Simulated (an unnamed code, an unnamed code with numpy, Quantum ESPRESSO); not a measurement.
# Quantum ESPRESSO and the unnamed code on the carriers of AlP, part 4 of 5

Aim: do two plane-wave programs agree on the gap, masses and deformation potentials of AlP?

Quantum ESPRESSO 7.5 and the unnamed code; DFT LDA, scalar-relativistic, plane waves, PseudoDojo norm-conserving pseudopotentials.

So far, gap (eV): step 4 (effective masses, Quantum ESPRESSO) 1.79. Also hole density-of-states mass at 300 K (m_e): step 5 (transport from the interpolated bands, Quantum ESPRESSO) 1.59.

## (7) Zone-centre phonons and dielectric response, Quantum ESPRESSO (continued)

Normalised displacements of the dynamical-matrix file; no sum rule. The modes at Γ (shares of kinetic energy by element, %):

| mode | frequency (cm⁻¹) | symmetry | Al % | P % |
| --- | --- | --- | --- | --- |
| 1 | -0.5 | A_1 I+R | 47 | 53 |
| 2 | 0.9 | E_1 I+R | 47 | 53 |
| 3 | 0.9 | E_1 I+R | 47 | 53 |
| 4 | 100.2 | E_2 R | 47 | 53 |
| 5 | 100.2 | E_2 R | 47 | 53 |
| 6 | 335.8 | B_1 | 32 | 68 |
| 7 | 399.5 | B_1 | 68 | 32 |
| 8 | 425.6 | E_2 R | 53 | 47 |
| 9 | 425.6 | E_2 R | 53 | 47 |
| 10 | 434.0 | A_1 I+R | 53 | 47 |
| 11 | 439.7 | E_1 I+R | 53 | 47 |
| 12 | 439.7 | E_1 I+R | 53 | 47 |

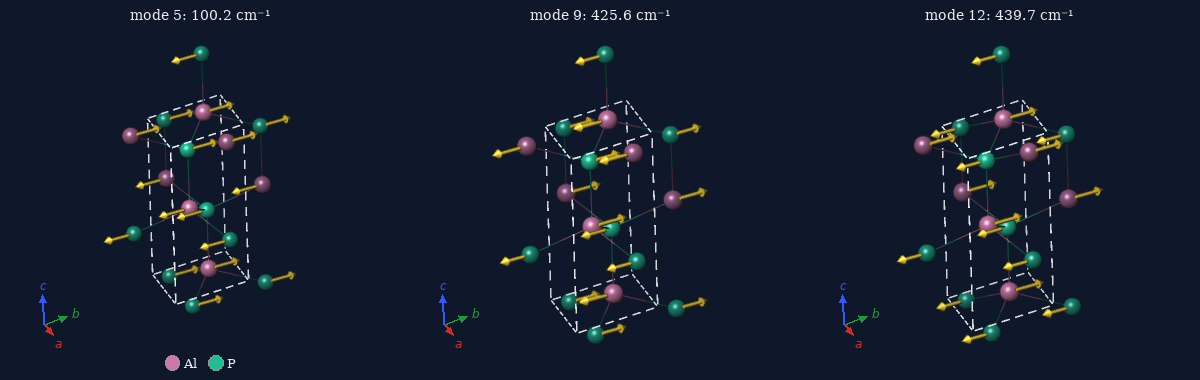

Displacement patterns of modes 5, 9 and 12 at Γ; arrows are exaggerated. Some periodic images of atoms are drawn too.

## (8) Modes, infrared intensities and the static constant, Quantum ESPRESSO

The dynamical matrix is diagonalised with the sum rule, and the modes' dipoles give the ionic part of the static constant.

File dynmat.in:

```
&input
   fildyn = 'g.dyn'
   asr = 'simple'
   fileig = 'dynmat.eig'
   lperm = .true.
/
```

Run with:

```
$ dynmat.x -in dynmat.in > dynmat.out
```

The program printed:

```text
[banner, memory and clock lines left out]
Program DYNMAT v.7.5

     Reading Dynamical Matrix from file g.dyn
     ...Force constants read
     ...epsilon and Z* read
     A direction for q was not specified:TO-LO splitting will be absent

     Polarizability (A^3 units)
     multiply by 0.287257 for Clausius-Mossotti correction
        46.975204   -0.000000    0.000000
        -0.000000   46.975204   -0.000000
         0.000000    0.000000   48.016963

     IR activities are in (D/A)^2/amu units

# mode   [cm-1]    [THz]      IR
    1     -0.00   -0.0000    0.0000
    2     -0.00   -0.0000    0.0000
    3      0.00    0.0000    0.0000
    4    100.23    3.0049    0.0000
    5    100.23    3.0049    0.0000
    6    335.84   10.0684    0.0000
    7    399.55   11.9782    0.0000
    8    425.61   12.7596    0.0000
    9    425.61   12.7596    0.0000
   10    433.95   13.0096   17.0506
   11    439.73   13.1828   14.8181
   12    439.73   13.1828   14.8181

Electronic dielectric permittivity tensor (relative, adimensional)
         8.388982   -0.000000    0.000000
        -0.000000    8.388982   -0.000000
         0.000000    0.000000    8.552846

 ... with zone-center polar mode contributions
        10.434860   -0.000000   -0.000000
        -0.000000   10.434860    0.000000
        -0.000000    0.000000   10.970050

3 [cm-1]
 (  0.000000   0.000000     0.000000   0.000000     0.593973   0.000000   )
 ( -0.000000   0.000000    -0.000000   0.000000    -0.593973   0.000000   )
 (  0.000000  -0.000000     0.000000   0.000000    -0.383661   0.000000   )
 ( -0.000000   0.000000    -0.000000   0.000000     0.383661  -0.000000   )
     freq (    8) =      12.759560 [THz] =     425.613108 [cm-1]
 (  0.530288   0.000000    -0.032588   0.000000    -0.000000   0.000000   )
 ( -0.530288   0.000000     0.032588   0.000000     0.000000   0.000000   )
 (  0.465740   0.000000    -0.028622   0.000000    -0.000000   0.000000   )
 ( -0.465740   0.000000     0.028622   0.000000    -0.000000   0.000000   )
     freq (    9) =      12.759560 [THz] =     425.613108 [cm-1]
 ( -0.032588   0.000000    -0.530288   0.000000     0.000000   0.000000   )
 (  0.032588   0.000000     0.530288   0.000000    -0.000000   0.000000   )
 ( -0.028622   0.000000    -0.465740   0.000000    -0.000000   0.000000   )
 (  0.028622   0.000000     0.465740   0.000000    -0.000000   0.000000   )
     freq (   10) =      13.009599 [THz] =     433.953516 [cm-1]
 ( -0.000000   0.000000     0.000000   0.000000    -0.533179   0.000000   )
 ( -0.000000   0.000000     0.000000   0.000000    -0.533179   0.000000   )
 (  0.000000   0.000000    -0.000000   0.000000     0.464456   0.000000   )
 (  0.000000   0.000000    -0.000000   0.000000     0.464456   0.000000   )
     freq (   11) =      13.182761 [THz] =     439.729572 [cm-1]
 (  0.410017   0.000000     0.340832   0.000000    -0.000000   0.000000   )
 (  0.410017   0.000000     0.340832   0.000000     0.000000   0.000000   )
 ( -0.357169   0.000000    -0.296901   0.000000     0.000000   0.000000   )
 ( -0.357169   0.000000    -0.296901   0.000000     0.000000   0.000000   )
     freq (   12) =      13.182761 [THz] =     439.729572 [cm-1]
 ( -0.340832   0.000000     0.410017   0.000000     0.000000   0.000000   )
 ( -0.340832   0.000000     0.410017   0.000000     0.000000   0.000000   )
 (  0.296901   0.000000    -0.357169   0.000000    -0.000000   0.000000   )
 (  0.296901   0.000000    -0.357169   0.000000    -0.000000   0.000000   )
 **************************************************************************
```

Unit eigenvectors of the mass-weighted matrix after the sum rule; no LO-TO term. Modes at Γ, with each element's share of the kinetic energy:

| mode | frequency (cm⁻¹) | symmetry | Al % | P % |
| --- | --- | --- | --- | --- |
| 1 | 0.0 | A_1 I+R | 47 | 53 |
| 2 | 0.0 | E_1 I+R | 47 | 53 |
| 3 | 0.0 | E_1 I+R | 47 | 53 |
| 4 | 100.2 | E_2 R | 47 | 53 |
| 5 | 100.2 | E_2 R | 47 | 53 |
| 6 | 335.8 | B_1 | 32 | 68 |
| 7 | 399.6 | B_1 | 68 | 32 |
| 8 | 425.6 | E_2 R | 53 | 47 |
| 9 | 425.6 | E_2 R | 53 | 47 |
| 10 | 434.0 | A_1 I+R | 53 | 47 |
| 11 | 439.7 | E_1 I+R | 53 | 47 |
| 12 | 439.7 | E_1 I+R | 53 | 47 |

Each mode apart, no LO-TO term. Infrared lines, with heights relative to the strongest:

| position (cm⁻¹) | lines merged | label | IR intensity, relative |
| --- | --- | --- | --- |
| 100 | 2 | E_2 R | 0.0 |
| 336 | 1 | B_1 | 0.0 |
| 400 | 1 | B_1 | 0.0 |
| 426 | 2 | E_2 R | 0.0 |
| 434 | 1 | A_1 I+R | 58 |
| 440 | 2 | E_1 I+R | 100 |

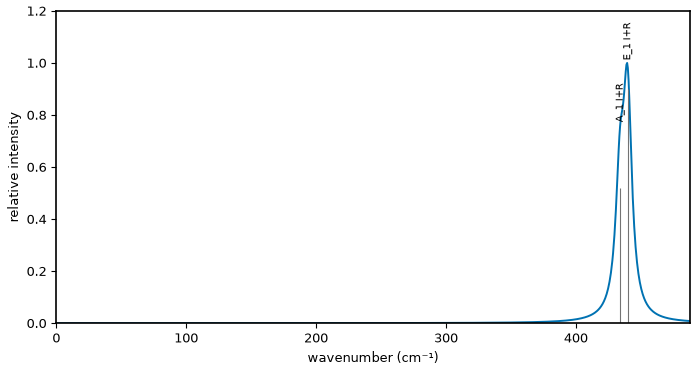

The infrared spectrum, broadened with Lorentzians of width 8 cm⁻¹; bars mark the lines.

ε₀ (ions relaxed, fixed cell):

```
10.43  0.00  0.00
 0.00 10.43  0.00
 0.00  0.00 10.97
```

## (9) Bands over the whole zone, the unnamed code

This step: DFT LDA, scalar-relativistic, plane waves, PseudoDojo norm-conserving pseudopotentials (unnamed code).

File input.yaml:

```yaml
crystal:
  lattice:
    - [3.8296802308, -3.0e-10, 0.0]
    - [-1.9148401151, 3.3166003684, 0.0]
    - [0.0, 0.0, 6.289820807]
  atoms:
    - { symbol: Al, position: [0.3333333333, 0.6666666667, 0.000130265] }
    - { symbol: Al, position: [0.6666666667, 0.3333333333, 0.500130265] }
    - { symbol: P, position: [0.3333333333, 0.6666666667, 0.374869735] }
    - { symbol: P, position: [0.6666666667, 0.3333333333, 0.874869735] }
kpoints:
  mp_grid: { grid: [9, 9, 4] }
  band_path:
    path:
      - [[0.0, 0.0, 0.0], [0.5, 0.0, 0.0], [0.33333333, 0.33333333, 0.0], [0.0, 0.0, 0.0], [0.0, 0.0, 0.5], [0.5, 0.0, 0.5], [0.33333333, 0.33333333, 0.5], [0.0, 0.0, 0.5]]
      - [[0.5, 0.0, 0.5], [0.5, 0.0, 0.0]]
      - [[0.33333333, 0.33333333, 0.5], [0.33333333, 0.33333333, 0.0]]
    npoints: 8
hamiltonian:
  xc: lda
  pseudopotentials: { kind: nc, accuracy: standard }
scf:
  occupations: { method: gaussian, width: 0.01 }
  n_extra_bands: 10
output:
  eigenvalues: true
  boltztrap: { nscf_kmesh: [18, 18, 10] }
basis:
  ecutwfc: 653.07
checkpoint:
  read: start.run
  write: ck
  compress: false
  write_wavefunctions: false
  write_every: 100000
```

Run with:

```
$ dft run input.yaml --threads 4 --pin off --max-ram 9216MiB --backend cpu --events-out ev --progress --plain --runs-dir out
```

The program printed:

```text
Warning: basis.ecutwfc = 653.07 eV is below the records' recommended 653.07327 eV, and the density's cutoff is lower with it unless basis.ecutrho_ratio is high enough to keep the records' density cutoff: compare with a run at a higher cutoff
scf.n_extra_bands = 10 over 8 filled bands (N_el = 16.0): the run solves 18 bands
Engine: dft, aarch64-unknown-linux-gnu
Pseudopotentials: kind: nc
[...]
--- Band table (eV; the first three rows and the last of 36) ---
  k-point 0: bands = [... 4 lower, 4.1687, 4.9972, 5.1218, 5.1218, 7.4686, 8.3798, 9.2982, 9.2982, ... 6 higher]
  k-point 1: bands = [... 4 lower, 4.2864, 4.2864, 4.9553, 4.9553, 7.6863, 9.0180, 9.4063, 9.4063, ... 6 higher]
  k-point 2: bands = [... 4 lower, 4.5971, 4.5971, 4.5971, 4.5971, 8.2990, 8.2990, 9.8174, 9.8174, ... 6 higher]
  k-point 35: bands = [... 4 lower, 1.5294, 1.5294, 3.8495, 3.8495, 8.1365, 8.1365, 9.7145, 9.7145, ... 6 higher]
[key lines of the parts left out:]
SCF converged after 3 iterations
Free energy (F): -509.505594 eV
Fermi energy:    6.036595 eV
```

Run time: 14 s. Hardware: 4 threads; peak memory 0.53 GiB; 56 s of CPU time.

Numbers from this step:

```yaml
free_energy: -509.5056 eV
energy_per_atom: -127.3764 eV
direct_gap_on_the_ground_state_mesh: 2.347 eV
```

The electronic bands at the labelled points (eV, zero at the Fermi level of the run; v1 is the highest filled band, c1 the lowest empty one):

| point | v4 | v3 | v2 | v1 | c1 | c2 | c3 | c4 |
| --- | --- | --- | --- | --- | --- | --- | --- | --- |
| Γ | -1.87 | -1.04 | -0.92 | -0.92 | 1.43 | 2.34 | 3.26 | 3.26 |
| M | -4.55 | -3.17 | -3.05 | -1.79 | 0.87 | 2.36 | 3.01 | 3.74 |
| K | -5.18 | -3.62 | -3.62 | -3.45 | 1.12 | 5.17 | 5.22 | 5.22 |
| Γ | -1.87 | -1.04 | -0.92 | -0.92 | 1.43 | 2.34 | 3.26 | 3.26 |
| A | -1.44 | -1.44 | -1.44 | -1.44 | 2.26 | 2.26 | 3.78 | 3.78 |
| L | -2.62 | -2.62 | -2.60 | -2.60 | 1.27 | 1.27 | 2.26 | 2.26 |
| H | -4.51 | -4.51 | -2.19 | -2.19 | 2.10 | 2.10 | 3.68 | 3.68 |
| A | -1.44 | -1.44 | -1.44 | -1.44 | 2.26 | 2.26 | 3.78 | 3.78 |
| jump to L | -2.62 | -2.62 | -2.60 | -2.60 | 1.27 | 1.27 | 2.26 | 2.26 |
| M | -4.55 | -3.17 | -3.05 | -1.79 | 0.87 | 2.36 | 3.01 | 3.74 |
| jump to H | -4.51 | -4.51 | -2.19 | -2.19 | 2.10 | 2.10 | 3.68 | 3.68 |
| K | -5.18 | -3.62 | -3.62 | -3.45 | 1.12 | 5.17 | 5.22 | 5.22 |

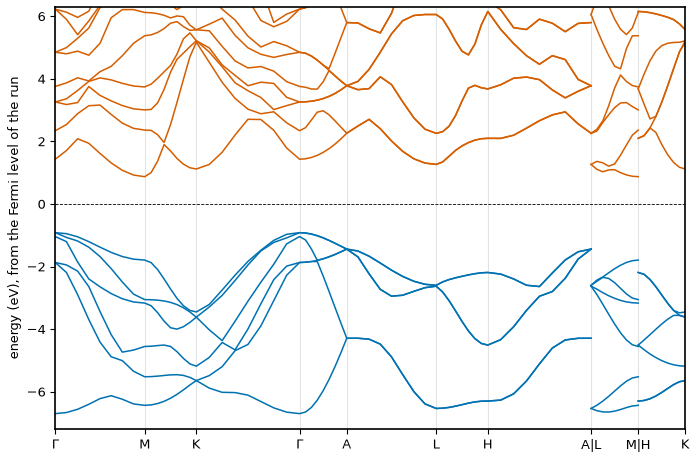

Electronic bands along the path; lines of filled and empty bands in two colours.

The path shows an indirect gap of 1.79 eV (valence top at Γ, conduction bottom at M). The least direct gap is 2.35 eV.

## (10) Effective masses, the unnamed code

input.yaml, the sections that differ from step 9:

```yaml
kpoints:
  mp_grid: { grid: [9, 9, 4] }
output:
  eigenvalues: true
  eigenstates:
    kpoints:
      - [0.0, -0.5, 0.0]
      - [0.0048761, -0.50243805, 0.0]
      - [0.0, -0.495777173, 0.0]
      - [0.0, -0.5, 0.008008449]
      - [0.003447924, -0.498737972, 0.0]
      - [0.003447924, -0.504709951, 0.0]
      - [0.003447924, -0.501723962, 0.005662828]
      - [0.003447924, -0.501723962, -0.005662828]
      [... 204 more points cut here ...]
# crystal, hamiltonian, scf, basis, checkpoint: as in step 9
```

The program printed:

```text
[...]
Crystal: 4 atoms, lattice volume = 79.890 Å³
Basis set: ecut = 653.07 eV, 3009 PW (Γ)
Bands: 18, of which v1, the nominal top of the filled ones, is band 8 counted from 1 (7 counted from 0)
Symmetry: 12 space group operations
[...]
k-points: 36 of 324 (time reversal used)
[...]
--- Band table (eV; the first three rows and the last of 36) ---
  k-point 0: bands = [... 4 lower, 4.1687, 4.9972, 5.1218, 5.1218, 7.4686, 8.3798, 9.2982, 9.2982, ... 6 higher]
  k-point 1: bands = [... 4 lower, 4.2864, 4.2864, 4.9553, 4.9553, 7.6863, 9.0180, 9.4063, 9.4063, ... 6 higher]
  k-point 2: bands = [... 4 lower, 4.5971, 4.5971, 4.5971, 4.5971, 8.2990, 8.2990, 9.8174, 9.8174, ... 6 higher]
  k-point 35: bands = [... 4 lower, 1.5294, 1.5294, 3.8495, 3.8495, 8.1365, 8.1365, 9.7145, 9.7145, ... 6 higher]
[key lines of the parts left out:]
SCF converged after 3 iterations
Free energy (F): -509.505594 eV
Fermi energy:    6.036595 eV
```

The job ended after 13 s (4 threads; peak memory 0.52 GiB; 51 s of CPU time).

Principal masses from central differences at 0.008 and 0.03 1/Å; none where several bands meet, where no mass tensor could be fitted or where the gap at the point is too small for a parabola; further search points (duplicates, points on the flank of a listed extremum, points without a mass tensor) are left out. Band extrema:

| band | point | k1 | k2 | k3 | valleys in the zone | degeneracy | E - E_VBM (eV) | direct gap there (eV) | m1 (m_e) | m2 (m_e) | m3 (m_e) | DOS mass of one valley (m_e) | conductivity mass (m_e) | non-parabolicity (1/eV) |
| --- | --- | --- | --- | --- | --- | --- | --- | --- | --- | --- | --- | --- | --- | --- |
| conduction | M | 0 | -0.5 | 0 | 3 | 1 | 1.789 | 2.665 | 0.131 | 1.02 | 1.02 | 0.515 | 0.313 | - |
| conduction | K | 0.3333 | 0.3333 | 0 | 2 | 1 | 2.035 | 4.569 | 0.276 | 0.468 | 0.468 | 0.392 | 0.38 | - |
| valence | Γ | 0 | 0 | 0 | 1 | 2 | 0 | 2.347 | - | - | - | - | - | - |

Cartesian directions of the cell. Directional masses, by row:

| band | point | branch from the edge | offset from the edge (eV) | m along 100 (m_e) | m along 010 (m_e) | m along 001 (m_e) | m along 110 (m_e) | m along 101 (m_e) | m along 011 (m_e) | m along 111 (m_e) |
| --- | --- | --- | --- | --- | --- | --- | --- | --- | --- | --- |
| conduction | M | 1 | 0 | 0.131 | 1.02 | 1.02 | 0.233 | 0.233 | 1.02 | 0.313 |
| conduction | K | 1 | 0 | 0.468 | 0.468 | 0.276 | 0.468 | 0.347 | 0.347 | 0.38 |
| valence | Γ | 1 | 0 | 1.64 | 1.67 | 1.31 | 1.66 | 1.46 | 1.46 | 1.52 |
| valence | Γ | 2 | 0 | 0.181 | 0.181 | 1.31 | 0.181 | 0.319 | 0.319 | 0.254 |

The refined gap is 1.789 eV, 41 meV under the value on the ground-state mesh, which misses an extremum.

## (11) Transport from the interpolated bands, the unnamed code

This step: DFT LDA, scalar-relativistic, plane waves, PseudoDojo norm-conserving pseudopotentials (unnamed code with numpy post-processing).

Mean of the diagonal. Table of Seebeck coefficient by n-type doping:

| n-type doping (cm^-3) | 300 K (μV/K) | 600 K (μV/K) | 900 K (μV/K) |
| --- | --- | --- | --- |
| 1.0e17 | -724 | -846 | -911 |
| 1.0e18 | -526 | -647 | -713 |
| 3.0e18 | -432 | -553 | -618 |
| 1.0e19 | -330 | -450 | -515 |
| 3.0e19 | -241 | -358 | -421 |
| 1.0e20 | -158 | -261 | -321 |
| 3.0e20 | -109 | -183 | -233 |
| 1.0e21 | -59.8 | -108 | -147 |

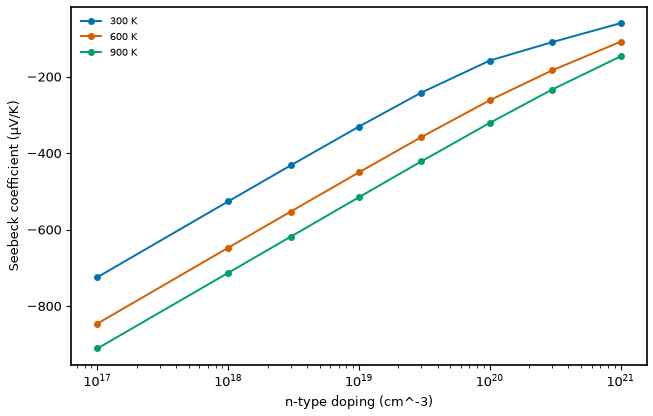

Seebeck coefficient against n-type doping.

Mean of the diagonal. The Seebeck coefficient by p-type doping:

| p-type doping (cm^-3) | 300 K (μV/K) | 600 K (μV/K) | 900 K (μV/K) |
| --- | --- | --- | --- |
| 1.0e17 | 746 | 849 | 906 |
| 1.0e18 | 548 | 650 | 712 |
| 3.0e18 | 454 | 556 | 617 |
| 1.0e19 | 351 | 453 | 514 |
| 3.0e19 | 260 | 360 | 420 |
| 1.0e20 | 168 | 261 | 319 |
| 3.0e20 | 103 | 180 | 231 |
| 1.0e21 | 58.4 | 107 | 145 |

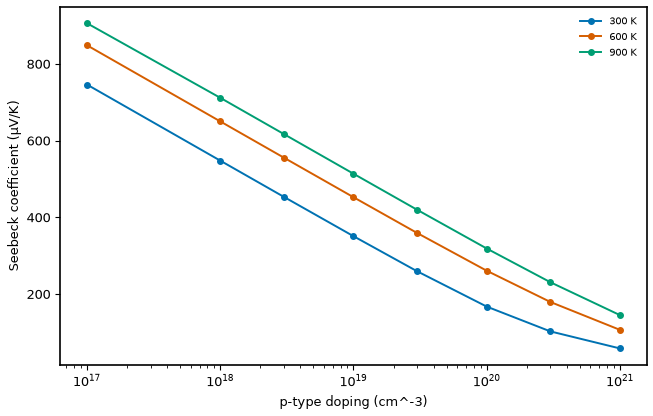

Seebeck coefficient against p-type doping.

Settings: bands on 18×18×10 points, 1430 star functions (5 a point), sums on 108×108×55; no shift of the gap.

The thermal density-of-states mass of electrons, 1.2 mₑ, differs from 1.1 mₑ from the curvature and the valley count: higher valleys or non-parabolic bands add states within kT.

(Continued in part 5 of 5.)

[Launcher and loader lines and one remark on files are left out of these logs.]

[Logs are printed without paths, hosts, clocks, repeated set-up lines and the standing remarks that a program may print on its own settings, such as how far it seeks lower states.]

[Hosts, paths, dates, database ids (printed as entryN), source tags and the programs' standing remarks are cut or masked in the printed files.]
